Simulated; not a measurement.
**Single-point calculation of BaTiO₃**

The run: single-point calculation of BaTiO₃ (Amm2, 5 atoms in the cell). Method and program: DFT, PBE0, PAW, plane waves, scalar-relativistic, no spin polarisation.

The structure derives from an entry of the Crystallography Open Database. It belongs to a series of runs on one base structure; here: no spin polarisation. Figures and captions count atoms from 1; the log counts them from 0 in places.

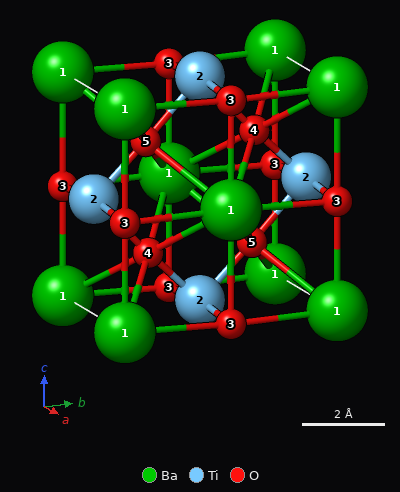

*The structure as given in the input (ball-and-stick view of the cell 2 times as large as that of the calculation, set on its symmetry axes, seen slightly off an axis; atoms are numbered from 1 in the order of the input).*

**Input**
```yaml
crystal:
  lattice:
    - [3.9806, 0.0, 0.0]
    - [0.0, 2.8355, 2.8452]
    - [0.0, -2.8355, 2.8452]
  atoms:
    - { symbol: Ba, position: [0.0, 0.0, 0.0] }
    - { symbol: Ti, position: [0.5, 0.5143, 0.5143] }
    - { symbol: O, position: [0.0, 0.489, 0.489] }
    - { symbol: O, position: [0.5, 0.50443, 0.99223] }
    - { symbol: O, position: [0.5, 0.99223, 0.50443] }
hamiltonian:
  xc: pbe0
  pseudopotentials: { kind: paw }
basis:
  ecutwfc: 420
kpoints:
  mp_grid: { grid: [3, 3, 3] }
scf:
  occupations: { method: gaussian, width: 0.02 }
  lower_state_search: "off"
output:
  forces: true
  stress: true
  write_density: true
  write_potential: true
  elf: true
  volumetric_format: npy
```

Hardware: 4 threads of Arm Neoverse V1, 24 GiB of memory available, shared host.

Command:
```bash
dft run input.yaml --threads 4 --pin off --max-ram 10240MiB --backend cpu --events-out ev --progress --plain --runs-dir out
```

**What the program printed**
```
Warning: output.stress: scf.convergence.dr2_threshold = 1e-7 eV (the SCF's general default) is looser than the 5e-10 eV advised for a printed stress (1e-10 eV for each atom of the cell: 5). What an SCF threshold leaves in a stress goes as its square root, and in the free energy as the threshold itself, and one threshold admits the most on a small cell: of the crystals measured, under no hybrid functional and no lock of the moments, on runs that ended without the residual-converged pass, on stresses that held no estimate of that error, the worst erred by over 100 MPa in a component at 1e-7 eV an atom and by under 5 at 1e-10. Set scf.convergence.dr2_threshold to 5e-10 eV or tighter. The threshold is an SCF's pass mark: one that does not reach it within its budget of iterations ends unconverged, or closes short of it on a stop that the run arms, and scf.convergence.dr2_threshold's page says what that costs each kind of run
Warning: output.stress: scf.exx.energy_threshold = 1e-6 eV is looser than the 5e-8 eV advised for a stress under a hybrid functional (1e-8 eV for each atom of the cell: 5). Every SCF of the exchange loop can meet its threshold on dr2 while the loop round them stops early: no threshold on dr2 bounds what that leaves in the stress. Set scf.exx.energy_threshold to 5e-8 eV or tighter. The threshold is the loop's pass mark: a loop that does not reach it within its budget of cycles ends unconverged, and scf.exx.energy_threshold's page has the law
Engine: dft, aarch64-unknown-linux-gnu
Pseudopotentials: kind: paw
Pseudopotential: Ba, paw, valence charge 10, recommended cutoff 420 eV (normal), Ba.paw
Pseudopotential: Ti, paw, valence charge 12, recommended cutoff 420 eV (normal), Ti.paw
Pseudopotential: O, paw, valence charge 6, recommended cutoff 420 eV (normal), O.paw
Functional definition: PBE0
  parameter a = 0.25
  parameter kappa = 0.804
  parameter beta = 0.06672455060314922
  exchange = (1 - a)*pbe_x(kappa = kappa, mu = beta*pi^2/3) + a*exact_x
  correlation = pbe_c(beta = beta)
Crystal: 5 atoms, lattice volume = 64.227 Å³
Basis set: ecut = 420 eV, 1249 PW (Γ), exchange–correlation on 54×54×54 points (8 copies of the dense FFT grid, shifted against one another)
Bands: 25, of which v1, the nominal top of the filled ones, is band 20 counted from 1 (19 counted from 0)
Symmetry: 4 space group operations
Space group: Amm2 (ITA 38), of the structure as read, at distance tolerance 4.0e-5 Å
k-points: 8 of 27 (time reversal used)
Non-local potential: Ba, projectors of the file, l = 0: 3, l = 1: 2, l = 2: 2, l = 3: 2
Non-local potential: Ti, projectors of the file, l = 0: 3, l = 1: 2, l = 2: 3, l = 3: 1
Non-local potential: O, projectors of the file, l = 0: 2, l = 1: 2, l = 2: 1
PAW form: soft (Blöchl's): semilocal exchange-correlation on the pseudo side does not see the compensation charge
PAW frozen core: Ba, regenerated for the run's functional, and the local potential with it (the file was generated under x = pbe(κ = 0.804, μ = 0.2195149727645171), c = pbe(β = 0.06672455060314922))
PAW frozen core: Ti, regenerated for the run's functional, and the local potential with it (the file was generated under x = pbe(κ = 0.804, μ = 0.2195149727645171), c = pbe(β = 0.06672455060314922))
PAW frozen core: O, regenerated for the run's functional, and the local potential with it (the file was generated under x = pbe(κ = 0.804, μ = 0.2195149727645171), c = pbe(β = 0.06672455060314922))
PAW one-centre angular grid: Ba, 194 points (default); XC on 64 Gauss nodes
PAW one-centre angular grid: Ti, 590 points (default); XC on 64 Gauss nodes
PAW one-centre angular grid: O, 110 points (default); XC on 64 Gauss nodes
Initial density: superposition of atomic densities (neutral atoms: chi_scale 0, normalization atom), corrected by the library's trained network
Initial wavefunctions: pseudopotential atomic-orbital guess
Functional: x = pbe(κ = 0.804, μ = 0.2195149727645171), c = pbe(β = 0.06672455060314922), warm-up for x = 0.75 pbe(κ = 0.804, μ = 0.2195149727645171) + 0.25 exact, c = pbe(β = 0.06672455060314922)
SCF iter   1: F=—  HF=-10159.502210 eV  |F-HF|=—  |Δ(HF+E_count)|=         —  Δρ=2.15e-3  dr2=2.75e-3  ethr=1.77e-3  ⟨swp⟩=7.1  Hψ=957  notcnv=0
preconditioner: auto → none  [insulator: Δε(μ)=2.102 eV  Ē_g=11.909 eV  σ=0.020 eV  W_gap=1.00  n_scr=18 (ndim 8)  ℏωp=26.2 eV  f_vac=0.000  D(μ)=0.00/eV (n_scr^D=0)]
SCF iter   2: F=—  HF=-10159.504074 eV  |F-HF|=—  |Δ(HF+E_count)|=   1.86e-3  Δρ=9.15e-4  dr2=5.13e-4  ethr=6.87e-6  ⟨swp⟩=6.1  Hψ=757  notcnv=0  defer=5
SCF iter   3: F=-10159.504015 eV  HF=-10159.504047 eV  |F-HF|=3.26e-5  |Δ(HF+E_count)|=   2.61e-5  Δρ=4.28e-4  dr2=1.09e-4  ethr=1.28e-6  ⟨swp⟩=3.5  Hψ=497  notcnv=0  defer=6
SCF 1 stopped early in 3 iterations: F = -10159.504015 eV  dr2 = 1.09e-4
  greatest PAW one-centre occupation: 0.999 electrons in one spin orbital (limit 2), on the Ti atom at site 1 (counted from 0), in its partial waves of l = 0
Initial density: handed on by an earlier stage of this run
Initial wavefunctions: those handed on with the density
Functional: x = 0.75 pbe(κ = 0.804, μ = 0.2195149727645171) + 0.25 exact, c = pbe(β = 0.06672455060314922)
Exchange kernel: α = 0.2500, full range, Wigner–Seitz truncation, v(0) = 4946.8542 eV·Å³, q-mesh 3×3×3, nearest image of the exchange supercell L = 11.94 Å, pair-density grid 20×24×24, without the augmentation charges, whose exchange is taken in its separable form by FFT convolution over the k-point mesh (sized by [...]
Frozen-core exchange: fock
SCF iter   1: F=—  HF=-10163.050076 eV  |F-HF|=—  |Δ(HF+E_count)|=         —  Δρ=2.82e-2  dr2=7.78e-1  ethr=2.73e-6  ⟨swp⟩=11.6  Hψ=1138  notcnv=0
preconditioner: auto → none  [insulator: Δε(μ)=5.053 eV  Ē_g=15.602 eV  σ=0.020 eV  W_gap=1.00  n_scr=18 (ndim 8)  ℏωp=26.2 eV  f_vac=0.000  D(μ)=0.00/eV (n_scr^D=0)]
SCF iter   2: F=—  HF=-10162.981573 eV  |F-HF|=—  |Δ(HF+E_count)|=   6.85e-2  Δρ=3.05e-2  dr2=6.59e-1  ethr=2.73e-6  ⟨swp⟩=8.6  Hψ=1064  notcnv=0  defer=5
SCF iter   3: F=—  HF=-10162.849044 eV  |F-HF|=—  |Δ(HF+E_count)|=   1.33e-1  Δρ=3.93e-3  dr2=1.69e-2  ethr=2.73e-6  ⟨swp⟩=7.0  Hψ=944  notcnv=0  defer=1
SCF iter   4: F=—  HF=-10162.881907 eV  |F-HF|=—  |Δ(HF+E_count)|=   3.29e-2  Δρ=3.03e-3  dr2=9.05e-3  ethr=2.73e-6  ⟨swp⟩=4.9  Hψ=721  notcnv=0
SCF iter   5: F=—  HF=-10162.879848 eV  |F-HF|=—  |Δ(HF+E_count)|=   2.06e-3  Δρ=7.70e-4  dr2=1.97e-4  ethr=2.73e-6  ⟨swp⟩=3.9  Hψ=579  notcnv=0
SCF iter   6: F=—  HF=-10162.880499 eV  |F-HF|=—  |Δ(HF+E_count)|=   6.51e-4  Δρ=3.80e-4  dr2=4.44e-5  ethr=3.15e-7  ⟨swp⟩=4.0  Hψ=548  notcnv=0
SCF iter   7: F=-10162.880511 eV  HF=-10162.880489 eV  |F-HF|=2.20e-5  |Δ(HF+E_count)|=   9.48e-6  Δρ=1.42e-4  dr2=1.38e-5  ethr=1.03e-7  ⟨swp⟩=3.6  Hψ=479  notcnv=0
SCF 2 stopped early in 7 iterations: F = -10162.880511 eV  dr2 = 1.38e-5
  Residual-converged pass: ⟨swp⟩=4.6  Hψ=676  notcnv=0  max |occ|·‖R‖ = 5.2e-6 eV (tolerance 6.7e-6 eV)  dr2=1.44e-5  dr2_onsite=7.60e-7  max |Δocc| = 0.0e0
hybrid outer 1: dexx = +4.003e-2 eV, tail = 1.44e-4 eV
Exchange kernel: α = 0.2500, full range, Wigner–Seitz truncation, v(0) = 4946.8542 eV·Å³, q-mesh 3×3×3, nearest image of the exchange supercell L = 11.94 Å, pair-density grid 20×24×24, without the augmentation charges, whose exchange is taken in its separable form by FFT convolution over the k-point mesh (sized by [...]
Frozen-core exchange: fock
SCF iter   1: F=—  HF=-10162.879776 eV  |F-HF|=—  |Δ(HF+E_count)|=         —  Δρ=1.81e-4  dr2=1.40e-5  ethr=1.80e-6  ⟨swp⟩=3.1  Hψ=448  notcnv=0
preconditioner: auto → none  [insulator: Δε(μ)=4.234 eV  Ē_g=14.786 eV  σ=0.020 eV  W_gap=1.00  n_scr=18 (ndim 8)  ℏωp=26.2 eV  f_vac=0.000  D(μ)=0.00/eV (n_scr^D=0)]
SCF iter   2: F=—  HF=-10162.879775 eV  |F-HF|=—  |Δ(HF+E_count)|=   3.14e-7  Δρ=8.37e-5  dr2=3.15e-6  ethr=2.51e-8  ⟨swp⟩=4.1  Hψ=542  notcnv=0
SCF iter   3: F=—  HF=-10162.879780 eV  |F-HF|=—  |Δ(HF+E_count)|=   4.92e-6  Δρ=4.38e-5  dr2=8.11e-7  ethr=4.87e-9  ⟨swp⟩=3.6  Hψ=447  notcnv=0  defer=1
iter 4 solved again at ethr=8.47e-11 eV; its pass at ethr=1.58e-9 eV (dr2=3.39e-8 eV) is discarded
SCF iter   4: F=—  HF=-10162.879780 eV  |F-HF|=—  |Δ(HF+E_count)|=   1.84e-7  Δρ=8.30e-6  dr2=6.95e-8  ethr=8.47e-11  ⟨swp⟩=4.1  Hψ=1005  notcnv=0  defer=1
SCF iter   5: F=—  HF=-10162.879780 eV  |F-HF|=—  |Δ(HF+E_count)|=   1.90e-7  Δρ=7.66e-6  dr2=2.35e-8  ethr=8.46e-11  ⟨swp⟩=4.2  Hψ=540  notcnv=0
SCF iter   6: F=—  HF=-10162.879780 eV  |F-HF|=—  |Δ(HF+E_count)|=   5.71e-9  Δρ=1.51e-6  dr2=5.57e-9  ethr=4.95e-11  ⟨swp⟩=3.1  Hψ=421  notcnv=0  defer=1
SCF iter   7: F=-10162.879780 eV  HF=-10162.879780 eV  |F-HF|=1.52e-9  |Δ(HF+E_count)|=   1.42e-8  Δρ=2.21e-6  dr2=2.05e-9  ethr=5.10e-12  ⟨swp⟩=4.2  Hψ=588  notcnv=0
SCF 3 converged in 7 iterations: F = -10162.879780 eV  dr2 = 2.05e-9
  Residual-converged pass: ⟨swp⟩=3.4  Hψ=464  notcnv=0  max |occ|·‖R‖ = 6.5e-7 eV (tolerance 7.0e-7 eV)  dr2=2.06e-9  dr2_onsite=1.62e-10  max |Δocc| = 0.0e0
hybrid outer 2: dexx = +6.268e-6 eV, tail = 9.46e-8 eV, Δε = 2.79e-3 eV (about 8.33e-5 eV left of the loop's levels), ΔF = 2.63e-2 eV/Å (tail 3.47e-3)
Exchange kernel: α = 0.2500, full range, Wigner–Seitz truncation, v(0) = 4946.8542 eV·Å³, q-mesh 3×3×3, nearest image of the exchange supercell L = 11.94 Å, pair-density grid 20×24×24, without the augmentation charges, whose exchange is taken in its separable form by FFT convolution over the k-point mesh (sized by [...]
Frozen-core exchange: fock
SCF iter   1: F=—  HF=-10162.879780 eV  |F-HF|=—  |Δ(HF+E_count)|=         —  Δρ=4.49e-6  dr2=1.31e-8  ethr=1.18e-9  ⟨swp⟩=5.8  Hψ=487  notcnv=0
preconditioner: auto → none  [insulator: Δε(μ)=4.232 eV  Ē_g=14.783 eV  σ=0.020 eV  W_gap=1.00  n_scr=18 (ndim 8)  ℏωp=26.2 eV  f_vac=0.000  D(μ)=0.00/eV (n_scr^D=0)]
SCF iter   2: F=—  HF=-10162.879780 eV  |F-HF|=—  |Δ(HF+E_count)|=   2.21e-9  Δρ=1.93e-6  dr2=2.95e-9  ethr=2.56e-11  ⟨swp⟩=3.4  Hψ=463  notcnv=0
SCF iter   3: F=-10162.879780 eV  HF=-10162.879780 eV  |F-HF|=1.95e-10  |Δ(HF+E_count)|=   3.14e-9  Δρ=9.37e-7  dr2=2.88e-10  ethr=5.41e-12  ⟨swp⟩=3.6  Hψ=484  notcnv=0  defer=1
SCF 4 converged in 3 iterations: F = -10162.879780 eV  dr2 = 2.88e-10
  Residual-converged pass: ⟨swp⟩=3.4  Hψ=502  notcnv=0  max |occ|·‖R‖ = 7.3e-7 eV (tolerance 7.5e-7 eV)  dr2=2.95e-10  dr2_onsite=6.81e-11  max |Δocc| = 0.0e0
```

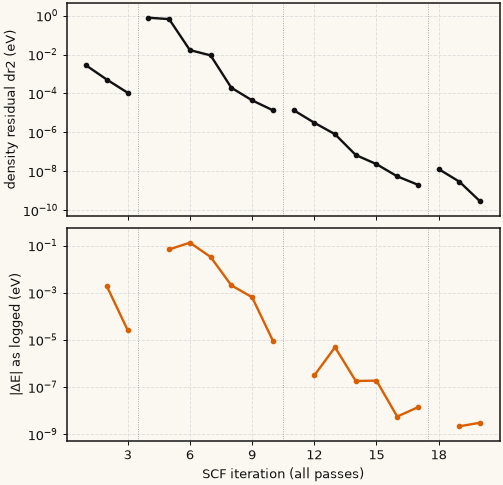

*Convergence of the self-consistent field: density residual dr2 and size of the energy change against the SCF iteration. The run starts with a semilocal functional; after that each stretch between dotted lines is one SCF of the hybrid functional between two exact rebuilds of the exchange operator by the outer loop. Early passes are stopped at a loose threshold.*

The passes take 3, 7, 7 and 3 iterations.

```
hybrid outer 3: dexx = +3.736e-9 eV, tail = 7.99e-10 eV, Δε = 2.17e-4 eV (about 2.36e-5 eV left of the loop's levels), ΔF = 1.61e-3 eV/Å (tail 4.71e-4)
hybrid SCF converged: 3 outer / 17 inner (+3 warm-up), last move |dexx| = 3.74e-9 eV, tail = 7.99e-10 eV
Stability not checked: this state was not tested for a lower state beside it, because the functional holds exact exchange (a hybrid, or Hartree-Fock), whose exchange loop this test does not read (fock_operator; see scf.lower_state_search)
Free energy (F): -10162.879780 eV
Frozen-core exchange: fock
Harris-Foulkes:  -10162.879780 eV  (|F-HF|=1.95e-10)
Internal energy: -10162.879780 eV  (E = F + TS)
E sigma→0 (E₀):  -10162.879780 eV
Fermi energy:    10.819014 eV
--- Per-component energies (eV) ---
  E_band       = -240.650629
  E_kinetic    = 972.132054
  E_local      = -2089.628521  (includes V_loc(G=0)·N_el)
  E_nonlocal   = 196.531672
  E_hartree    = 813.582288
  E_xc         = -380.158530
  E_vxc        = -422.794255  (∫ρ·V_xc dr)
  E_exx        = -133.620287  (= α·E_x^exact, valence–valence)
  E_paw        = -6724.892952  (= ΣΔE_a)
  E_vpaw       = -256.822807  (= ΣTr[D̂ρ^β])
  E_aug_tail   = 0.007366  (compensation charges beyond the density's cutoff)
  E_ewald      = -2816.436787
  E_core_change = -0.396082  (= ΣΔE_core)
  E_smearing   = -0.000000  (= −TS)
  E_closure    = -0.000001  (closes the sum)
  Σ components = -10162.879780   (vs F -10162.879780, Δ=0.00e0)
--- Forces (eV/Å), atoms counted from 1 ---
  atom   1  Ba     0.00000000     0.00000000     0.22038618
  atom   2  Ti     0.00000000     0.00000000     0.60420739
  atom   3  O      0.00000000     0.00000000     0.12942561
  atom   4  O      0.00000000     0.19882071    -0.47704410
  atom   5  O      0.00000000    -0.19882071    -0.47704410
  max |Σ_I F_I| component: 6.90e-5 eV/Å
--- Stress (GPa, compression-positive) ---
       -2.509069       0.000000       0.000000
        0.000000      -2.381015      -0.000000
        0.000000      -0.000000      -3.028616
  P = ⅓ Tr σ = -2.6396 GPa (-26.396 kbar)
--- Band table (eV; the first three rows and the last of 8) ---
  k-point 0: bands = ["-52.0873", "-26.6610", "-26.6571", "-26.6409", "-17.1421", "-9.6051", "-8.9186", "-8.9044", "-1.3238", "-1.3163", "-1.2936", "6.3556", "6.3563", "6.3642", "7.5602", "7.6190", "7.6850", "8.5839", "8.6555", "8.7030", "12.9350", "13.0110"]
  k-point 1: bands = ["-52.0868", "-26.6962", "-26.6564", "-26.6384", "-17.0357", "-9.7567", "-8.8847", "-8.7042", "-1.1700", "-1.1407", "-0.9596", "4.9535", "6.0206", "6.0338", "6.8420", "7.0371", "7.1475", "7.2735", "8.1536", "8.2369", "13.1353", "14.3680"]
  k-point 2: bands = ["-52.0863", "-26.6947", "-26.6912", "-26.6359", "-16.9589", "-9.4799", "-8.8504", "-8.7748", "-1.3303", "-1.0954", "-0.9644", "4.6328", "5.1352", "5.2228", "6.0446", "6.3652", "7.3915", "7.4444", "7.8892", "8.5108", "14.4356", "14.4447"]
  k-point 7: bands = ["-52.0857", "-26.6918", "-26.6880", "-26.6762", "-16.8906", "-9.0939", "-8.7809", "-8.7170", "-1.7901", "-1.7226", "-1.2639", "4.5112", "5.0943", "5.1662", "5.7241", "6.3310", "6.3588", "8.2860", "8.3301", "8.5285", "14.9672", "15.0486"]
  guard bands above this table: 3 of the run's 25 bands. The solve was not asked for them (output.publish_guard_bands: true or output.eigenvalues: true publishes all)
```

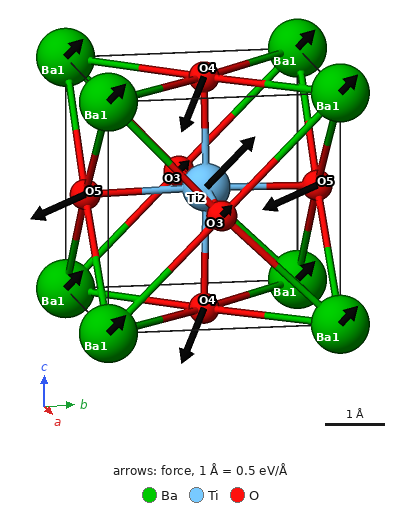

*Forces on the atoms as black arrows (ball-and-stick view of the cell of the calculation, seen slightly off an axis; atoms are numbered from 1 in the order of the input).*

The largest act on Ti2 (0.60 eV/Å); O4, O5 (0.52 eV/Å); Ba1 (0.22 eV/Å). The geometry is not a stationary point of this energy.

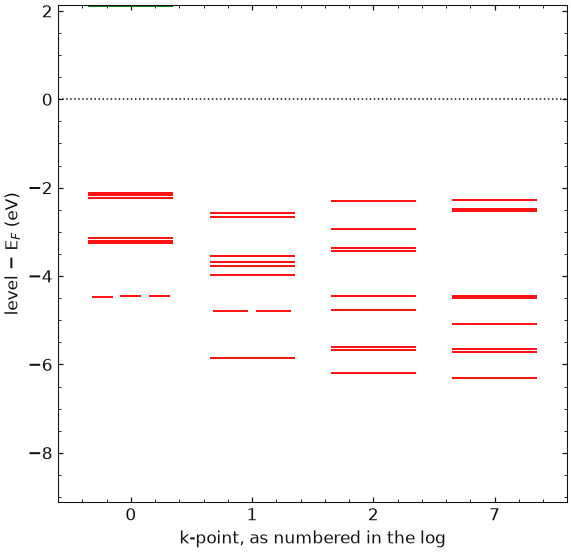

*Kohn–Sham levels near the Fermi level (dotted) at the few k-points that the log prints; levels within 0.02 eV of each other stand side by side.*

Among these points the highest filled and lowest empty levels are 4.23 eV apart, which is the gap on the mesh.

**Summary**

| quantity | value |
| --- | --- |
| outcome | converged |
| space group (tolerance 0.01 Å) | Amm2 (38) |
| electrons treated | 40 |
| free energy | −10162.8798 eV |
| Fermi energy | 10.819 eV |
| gap on the k-point mesh | 4.23 eV |
| pressure | −2.64 GPa |
| largest force (length of the vector) | 0.604 eV/Å |
| wall time | 10 s (CPU time 34 s) |
| peak memory | 0.81 GiB |

The program warns: the exchange loop's threshold is looser than advised for the stress; the SCF threshold is looser than advised for the printed stress.
